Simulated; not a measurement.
# SiH₃ (doublet): trial inputs and their diagnosis at a displaced geometry (v2)

2 inputs are run for SiH₃ (doublet) as typed; the log has to tell whether the result can be used and what must change.

Method: the settings change from run to run; program: unnamed code, Gaussian basis.

## (1) The system

The geometry is a PBE0/def2-TZVP stationary point (not a proven minimum) with its atoms shifted at random (size 0.100 Å).

4 atoms, charge 0, spin multiplicity 2.

Atoms are counted from 1 here; the program's logs count them from 0.

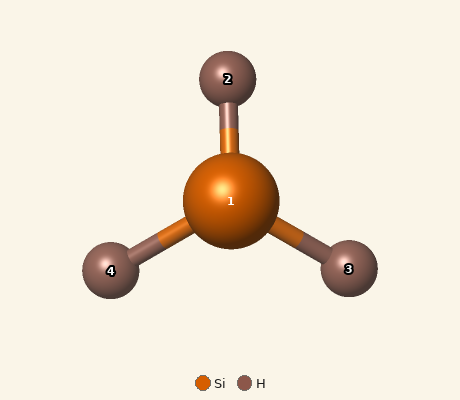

The geometry (silicon orange, hydrogen brown); atoms are numbered from 1 in the order of the file.

Coordinates:

```
Si    0.0085    0.0030   -0.0449
H     1.2588    0.0260    0.4195
H    -0.8009    1.1990    0.4053
H    -0.6936   -1.3091    0.4270
```

## (2) Attempt 1

Input file in.yaml:

```yaml
crystal:
  periodic: [false, false, false]
  atoms:
    - {symbol: Si, position_ang: [0.008458, 0.003016, -0.044924]}
    - {symbol: H, position_ang: [1.258842, 0.026045, 0.419525]}
    - {symbol: H, position_ang: [-0.800944, 1.199046, 0.405255]}
    - {symbol: H, position_ang: [-0.693565, -1.309124, 0.426999]}
basis:
  gaussian: {orbitals: "6-31G*"}
magnetization: {spin_polarized: false, initial_magnetization: 1}
correlation: {method: mp2, frozen_orbitals: {Si: 0}}
scf: {omitted_lower_state_checks: [cluster_reference]}
```

Run with:

```console
dft run in.yaml --threads 1 --pin off --events-out ev --progress --plain --max-ram 2393MiB
```

Log:

```text
Functional definition: HF
  name "HF"
  cite "Fock, Z. Phys. 61, 126 (1930) doi:10.1007/BF01340294"
  parent pbe
  exchange = exact_x
  correlation = 0
these checks for a lower state are left out or cut short: cluster_reference
Error: "frozen_orbitals" has no count for H
```

Run time: 0.03 s. Hardware: 1 thread of Arm Neoverse V1, shared host.

What is wrong: The run was refused. The frozen-orbital counts are incomplete or too large. Fix: leave frozen_orbitals out, or give each element a count that its core has.

## (3) Attempt 2

Input file in.yaml:

```yaml
crystal:
  periodic: [false, false, false]
  atoms:
    - {symbol: Si, position_ang: [0.008458, 0.003016, -0.044924]}
    - {symbol: H, position_ang: [1.258842, 0.026045, 0.419525]}
    - {symbol: H, position_ang: [-0.800944, 1.199046, 0.405255]}
    - {symbol: H, position_ang: [-0.693565, -1.309124, 0.426999]}
basis:
  gaussian: {orbitals: 6-31G}
magnetization: {spin_polarized: false, initial_magnetization: 1}
correlation: {method: fic_mrcisd_q, electrons: outside_noble_gas, active_space: {window: {electrons: 3, orbitals: 3}, states: [{multiplicity: 3, weights: []}]}}
```

The command is unchanged.

Log:

```text
Error: set 0 has no weights, but each of its states needs one positive weight
```

Wall time 0.03 s (1 thread of Arm Neoverse V1, shared host).

What is wrong: The run was refused. The states' weights or spin are impossible. To mend it, give positive weights and a multiplicity that fits.

## (4) Summary

| attempt | level | ended | cause | time |
| --- | --- | --- | --- | --- |
| 1 | MP2 on ROHF/6-31G* | refused | the frozen-orbital counts are incomplete or too large | 0.03 s |
| 2 | MRCISD+Q(3,3)/6-31G | refused | the states' weights or spin are impossible | 0.03 s |

2 refused.
